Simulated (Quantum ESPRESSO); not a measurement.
Run report: Be, band-structure run

- system: Be (2 atoms in the cell)
- method: Kohn-Sham DFT of a periodic cell, PBEsol, GBRV 1.5 PBEsol, no spin polarisation (Quantum ESPRESSO 7.5)

The structure derives from an entry of the Crystallography Open Database.

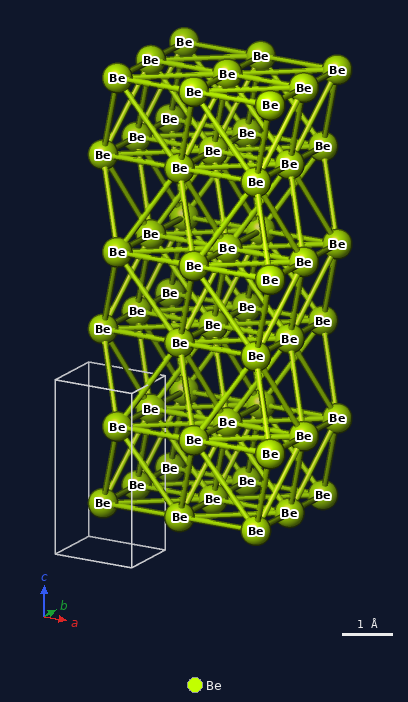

The input geometry (ball-and-stick view of the cell of the calculation, repeated 3 × 3 × 3, seen slightly off an axis). An atom can appear more than once, as a periodic image. Near neighbours in the periodic cell (some may lie outside the picture): Be has 12 Be at 2.23 to 2.29 Å.

**The input**
```
&CONTROL
  calculation = 'scf'
  prefix = 'pwscf'
  outdir = './tmp'
  pseudo_dir = './pseudo'
  tprnfor = .true.
  tstress = .true.
  disk_io = 'low'
/
&SYSTEM
  ibrav = 0
  celldm(1) = 8
  nat = 2
  ntyp = 1
  ecutwfc = 45
  ecutrho = 360
  nbnd = 9
  occupations = 'smearing'
  smearing = 'fd'
  degauss = 0.00367493
/
&ELECTRONS
  conv_thr = 4d-10
  electron_maxstep = 120
  mixing_beta = 0.5
/
ATOMIC_SPECIES
Be     9.0122 be_pbesol_v1.4.uspp.F.UPF
CELL_PARAMETERS alat
  0.5398238890759   0.0000000000000   0.0000000000000
 -0.2699119445380   0.4675012015169   0.0000000000000
  0.0000000000000   0.0000000000000   0.8466445469855
ATOMIC_POSITIONS crystal
Be     0.6666666667    0.3333333333    0.7500000000
Be     0.3333333333    0.6666666667    0.2500000000
K_POINTS automatic
13 13 8 0 0 0
```

**File bands.in**
```
&CONTROL
  calculation = 'bands'
  prefix = 'pwscf'
  outdir = './tmp'
  pseudo_dir = './pseudo'
  disk_io = 'low'
  verbosity = 'high'
/
&SYSTEM
  ibrav = 0
  celldm(1) = 8
  nat = 2
  ntyp = 1
  ecutwfc = 45
  ecutrho = 360
  nbnd = 9
  occupations = 'smearing'
  smearing = 'fd'
  degauss = 0.00367493
/
&ELECTRONS
  conv_thr = 1d-08
  electron_maxstep = 120
  mixing_beta = 0.5
  diago_full_acc = .true.
  startingwfc = 'random'
/
ATOMIC_SPECIES
Be     9.0122 be_pbesol_v1.4.uspp.F.UPF
CELL_PARAMETERS alat
  0.5398238890759   0.0000000000000   0.0000000000000
 -0.2699119445380   0.4675012015169   0.0000000000000
  0.0000000000000   0.0000000000000   0.8466445469855
ATOMIC_POSITIONS crystal
Be     0.6666666667    0.3333333333    0.7500000000
Be     0.3333333333    0.6666666667    0.2500000000
K_POINTS crystal
60
 0.0000000000  0.0000000000  0.0000000000 1
 0.0714285714  0.0000000000  0.0000000000 1
 0.1428571429  0.0000000000  0.0000000000 1
 0.2142857143  0.0000000000  0.0000000000 1
 0.2857142857  0.0000000000  0.0000000000 1
 0.3571428571  0.0000000000  0.0000000000 1
 0.4285714286  0.0000000000  0.0000000000 1
 0.5000000000  0.0000000000  0.0000000000 1
 0.4583333333  0.0833333333  0.0000000000 1
 0.4166666667  0.1666666667  0.0000000000 1
 0.3750000000  0.2500000000  0.0000000000 1
 0.3333333333  0.3333333333  0.0000000000 1
 0.2962962963  0.2962962963  0.0000000000 1
 0.2592592593  0.2592592593  0.0000000000 1
 0.2222222222  0.2222222222  0.0000000000 1
 0.1851851852  0.1851851852  0.0000000000 1
 0.1481481481  0.1481481481  0.0000000000 1
 0.1111111111  0.1111111111  0.0000000000 1
 0.0740740741  0.0740740741  0.0000000000 1
 0.0370370370  0.0370370370  0.0000000000 1
 0.0000000000  0.0000000000  0.0000000000 1
 0.0000000000  0.0000000000  0.1250000000 1
 0.0000000000  0.0000000000  0.2500000000 1
 0.0000000000  0.0000000000  0.3750000000 1
 0.0000000000  0.0000000000  0.5000000000 1
 0.0625000000  0.0000000000  0.5000000000 1
 0.1250000000  0.0000000000  0.5000000000 1
 0.1875000000  0.0000000000  0.5000000000 1
 0.2500000000  0.0000000000  0.5000000000 1
 0.3125000000  0.0000000000  0.5000000000 1
 0.3750000000  0.0000000000  0.5000000000 1
 0.4375000000  0.0000000000  0.5000000000 1
 0.5000000000  0.0000000000  0.5000000000 1
 0.4666666667  0.0666666667  0.5000000000 1
 0.4333333333  0.1333333333  0.5000000000 1
 0.4000000000  0.2000000000  0.5000000000 1
 0.3666666667  0.2666666667  0.5000000000 1
 0.3333333333  0.3333333333  0.5000000000 1
 0.3030303030  0.3030303030  0.5000000000 1
 0.2727272727  0.2727272727  0.5000000000 1
 0.2424242424  0.2424242424  0.5000000000 1
 0.2121212121  0.2121212121  0.5000000000 1
 0.1818181818  0.1818181818  0.5000000000 1
 0.1515151515  0.1515151515  0.5000000000 1
 0.1212121212  0.1212121212  0.5000000000 1
 0.0909090909  0.0909090909  0.5000000000 1
 0.0606060606  0.0606060606  0.5000000000 1
 0.0303030303  0.0303030303  0.5000000000 1
 0.0000000000  0.0000000000  0.5000000000 1
 0.5000000000  0.0000000000  0.5000000000 1
 0.5000000000  0.0000000000  0.4000000000 1
 0.5000000000  0.0000000000  0.3000000000 1
 0.5000000000  0.0000000000  0.2000000000 1
 0.5000000000  0.0000000000  0.1000000000 1
 0.5000000000  0.0000000000  0.0000000000 1
 0.3333333333  0.3333333333  0.0000000000 1
 0.3333333333  0.3333333333  0.1250000000 1
 0.3333333333  0.3333333333  0.2500000000 1
 0.3333333333  0.3333333333  0.3750000000 1
 0.3333333333  0.3333333333  0.5000000000 1
```

Machine: 2 threads of Arm Neoverse V1, 24 GiB of memory available, shared host.

Command:
```bash
OMP_NUM_THREADS=1 mpirun -n 2 pw.x -nk 2 -in pw.in > pw.out
OMP_NUM_THREADS=1 mpirun -n 2 pw.x -nk 2 -in bands.in > bands.out
```

**Output**
```
This program is part of the open-source Quantum ESPRESSO suite
     for quantum simulation of materials; please cite
         "P. Giannozzi et al., J. Phys.:Condens. Matter 21 395502 (2009);
         "P. Giannozzi et al., J. Phys.:Condens. Matter 29 465901 (2017);
         "P. Giannozzi et al., J. Chem. Phys. 152 154105 (2020);
          URL
     in publications or presentations arising from this work. More details at

     Message from routine setup:
     using ibrav=0 with symmetry is DISCOURAGED, use correct ibrav instead

     K-points division:     npool     =       2
     Subspace diagonalization in iterative solution of the eigenvalue problem:
     a serial algorithm will be used

     G-vector sticks info
     --------------------
     sticks:   dense  smooth     PW     G-vecs:    dense   smooth      PW
     Sum         463     235     85                12623     4475     857

     Using Slab Decomposition

     bravais-lattice index     =            0
     lattice parameter (alat)  =       8.0000  a.u.
     unit-cell volume          =     109.3971 (a.u.)^3
     number of atoms/cell      =            2
     number of atomic types    =            1
     number of electrons       =         8.00
     number of Kohn-Sham states=            9
     kinetic-energy cutoff     =      45.0000  Ry
     charge density cutoff     =     360.0000  Ry
     scf convergence threshold =      4.0E-10
     mixing beta               =       0.5000
     number of iterations used =            8  plain     mixing
     Exchange-correlation= SLA  PW   PSX  PSC
                           (   1   4  10   8   0   0   0)

     celldm(1)=   8.000000  celldm(2)=   0.000000  celldm(3)=   0.000000
     celldm(4)=   0.000000  celldm(5)=   0.000000  celldm(6)=   0.000000

     crystal axes: (cart. coord. in units of alat)
               a(1) = (   0.539824   0.000000   0.000000 )
               a(2) = (  -0.269912   0.467501   0.000000 )
               a(3) = (   0.000000   0.000000   0.846645 )

     reciprocal axes: (cart. coord. in units 2 pi/alat)
               b(1) = (  1.852456  1.069516 -0.000000 )
               b(2) = (  0.000000  2.139032  0.000000 )
               b(3) = (  0.000000 -0.000000  1.181133 )

     PseudoPot. # 1 for Be read from file:
     be_pbesol_v1.4.uspp.F.UPF
     Pseudo is Ultrasoft, Zval =  4.0
     Generated by new atomic code, or converted to UPF format
     Using radial grid of  769 points,  6 beta functions with:
                l(1) =   0
                l(2) =   0
                l(3) =   0
                l(4) =   1
                l(5) =   1
                l(6) =   2
     Q(r) pseudized with 10 coefficients,  rinner =    1.000   1.000   1.000
                                                       1.000   1.000

     atomic species   valence    mass     pseudopotential
     Be                4.00     9.01220     Be( 1.00)

     24 Sym. Ops., with inversion, found (12 have fractional translation)

   Cartesian axes

     site n.     atom                  positions (alat units)
         1        Be     tau(   1) = (   0.2699119   0.1558337   0.6349834  )
         2        Be     tau(   2) = (  -0.0000000   0.3116675   0.2116611  )

     number of k points=   105  Fermi-Dirac smearing, width (Ry)=  0.0037

     Number of k-points >= 100: set verbosity='high' to print them.

     Dense  grid:    12623 G-vectors     FFT dimensions: (  27,  27,  48)

     Smooth grid:     4475 G-vectors     FFT dimensions: (  20,  20,  30)

     Initial potential from superposition of free atoms

     starting charge       7.9997, renormalised to       8.0000
     Starting wfcs are   10 randomized atomic wfcs

     Self-consistent Calculation

     iteration #  1     ecut=    45.00 Ry     beta= 0.50
     Davidson diagonalization with overlap
     ethr =  1.00E-02,  avg # of iterations =  2.7

     Threshold (ethr) on eigenvalues was too large:
     Diagonalizing with lowered threshold

     Davidson diagonalization with overlap
     ethr =  2.97E-05,  avg # of iterations =  3.4

     total energy              =     -56.19815529 Ry
     estimated scf accuracy    <       0.00238265 Ry

     iteration #  2     ecut=    45.00 Ry     beta= 0.50
     Davidson diagonalization with overlap
     ethr =  2.98E-05,  avg # of iterations =  1.0

     total energy              =     -56.19805854 Ry
     estimated scf accuracy    <       0.00050980 Ry

     iteration #  3     ecut=    45.00 Ry     beta= 0.50
     Davidson diagonalization with overlap
     ethr =  6.37E-06,  avg # of iterations =  1.3

     total energy              =     -56.19807115 Ry
     estimated scf accuracy    <       0.00000049 Ry

     iteration #  4     ecut=    45.00 Ry     beta= 0.50
     Davidson diagonalization with overlap
     ethr =  6.08E-09,  avg # of iterations =  3.1

     total energy              =     -56.19807159 Ry
     estimated scf accuracy    <          2.1E-09 Ry

     iteration #  5     ecut=    45.00 Ry     beta= 0.50
     Davidson diagonalization with overlap
     ethr =  2.66E-11,  avg # of iterations =  1.8

     End of self-consistent calculation

     Number of k-points >= 100: set verbosity='high' to print the bands.

     the Fermi energy is     8.3079 ev

!    total energy              =     -56.19807159 Ry
     estimated scf accuracy    <          1.6E-10 Ry
     smearing contrib. (-TS)   =      -0.00007922 Ry
     internal energy E=F+TS    =     -56.19799237 Ry

     The total energy is F=E-TS. E is the sum of the following terms:
     one-electron contribution =     -31.15521286 Ry
     hartree contribution      =       9.22574304 Ry
     xc contribution           =      -9.92718218 Ry
     ewald contribution        =     -24.34134036 Ry

     convergence has been achieved in   5 iterations

     Forces acting on atoms (cartesian axes, Ry/au):

     atom    1 type  1   force =    -0.00000000   -0.00000000    0.00000000
     atom    2 type  1   force =    -0.00000000   -0.00000000    0.00000000

     Total force =     0.000000     Total SCF correction =     0.000000

     Computing stress (Cartesian axis) and pressure

          total   stress  (Ry/bohr**3)                   (kbar)     P=      -34.66
  -0.00021782  -0.00000000   0.00000000          -32.04       -0.00        0.00
  -0.00000000  -0.00021782   0.00000000           -0.00      -32.04        0.00
   0.00000000  -0.00000000  -0.00027121            0.00       -0.00      -39.90

=------------------------------------------------------------------------------=
   JOB DONE.
=------------------------------------------------------------------------------=
```

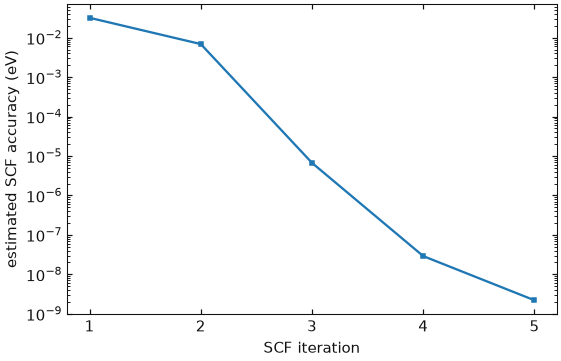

Convergence of the self-consistent field: estimated SCF accuracy against the iteration. The field takes 5 iterations in all.

**Key numbers**

| quantity | value |
| --- | --- |
| outcome | converged |
| space group (tolerance 0.01 Å) | P6₃/mmc (194) |
| electrons treated | 8 |
| free energy | −764.6137 eV |
| Fermi energy | 8.308 eV |
| gap on the k-point mesh | none (metallic) |
| pressure | −3.47 GPa |
| largest force (length of the vector) | under 0.001 eV/Å |
| wall time | 5 s (CPU time 9.7 s) |
| peak memory | 0.16 GiB |
